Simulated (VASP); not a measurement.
## B2SbN: electronic free energy of the static lattice less the lowest against volume, fitted and tested on a withheld row

System: B2SbN, 1 Sb, 1 N and 2 B in the cell, space group P-4m2. It takes the structure of COD entry 9008833, BAs (space group 216 there), with some of its atoms replaced by other elements, volume scaled by an estimate. From the study “B2SbN: structure and properties in VASP”.

Method: optB86b-vdW; plane waves and PAW (Sb, N, B); invented cell (VASP 6.6.1). Settings shared by all rows: PAW datasets (Sb, N, B), PAW release PBE 64, 7×7×5 k-mesh, ENCUT 520 eV, ISMEAR 0, SIGMA 0.05 eV. The k-sampling is coarse for a metal, so the Fermi level, pressures and the shape of the cell carry errors. All values are for a static lattice at zero temperature.

Each row is one run; the cell is scaled evenly and the fractional positions agree within 0.0002.

The table, with one value held back:

```
volume (Å³/atom)  electronic free energy of the static lattice less the lowest (meV/atom)
          10.811                                                                    24.32
          11.041                                                                    10.50
          11.271                                                                     2.59
          11.501                                                                     0.00
          11.731                                                                     2.20
          11.961                                                                        ?
          12.191                                                                    19.08
```

What electronic free energy of the static lattice less the lowest should the row at volume = 11.961 Å³/atom hold? Fit a suitable law to the other rows.

**Law.** Energy against volume follows the Birch–Murnaghan form, which is a polynomial in the Eulerian strain: third order, a cubic in t = (V/11.501)^(−2/3) − 1. In symbols, E = c0 + c1 t + c2 t² + c3 t³, with electronic free energy of the static lattice less the lowest in meV/atom.

**Fit.** Least squares on 6 rows gives c0 = 0.0020161, c1 = 8.4157, c2 = 13436.3 and c3 = 1867.46.

| volume (Å³/atom) | t | computed | fit | computed − fit |
| --- | --- | --- | --- | --- |
| 10.811 | 0.042109 | 24.32 | 24.321 | -0.001 |
| 11.041 | 0.027586 | 10.50 | 10.498 | 0.002 |
| 11.271 | 0.013558 | 2.59 | 2.591 | -0.001 |
| 11.501 | 0 | 0.00 | 0.002 | -0.002 |
| 11.731 | -0.013114 | 2.20 | 2.198 | 0.002 |
| 12.191 | -0.038098 | 19.08 | 19.080 | 0.000 |

The slope vanishes at t = -3.13e-4, so the minimum lies at V = 11.501 × (1 + t)^(−3/2) = 11.51 Å³/atom. There B = V d²E/dV² = (4/9)(1 + t)² (d²E/dt²) / V = 166 GPa.

Shape and fractional positions are held, so this modulus can lie above that of a cell free to relax.

**Prediction.** At volume = 11.961 Å³/atom, t = -0.025806, so the law predicts 8.701 meV/atom. The computed value is 8.70 meV/atom, within one unit of its last digit of the prediction. The row lies between fitted rows, so this is an interpolation. The miss is of the size of the rounding of the printed values.

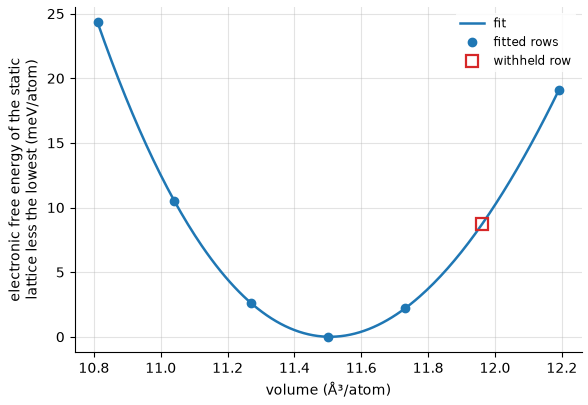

The rows, the fitted law and the withheld row.

Wall times in the study that this comes from, which may hold more runs than are used here (VASP, SCF, optB86b-vdW, B2SbN, 4 atoms, k-mesh 7×7×5, cutoff 520 eV): 7 runs, 28 to 34 s each, on 2 MPI ranks of Intel Xeon Platinum 8375C at 2.90GHz (Ice Lake), shared host.

[Lines on the potential files, build, host, timing and source positions are cut from VASP's logs without a mark.]

[Logs are printed without paths, hosts, clocks, repeated set-up lines and the standing remarks that a program may print on its own settings, such as how far it seeks lower states.]

[Hosts, paths, dates, database ids (printed as entryN), source tags and the programs' standing remarks are cut or masked in the printed files.]

[A measured line is paired with the nearest computed mode of its activity, which favours agreement.]

[In band tables of VASP the shares of atoms and orbitals are scaled to a sum of 1 inside the atoms' spheres.]
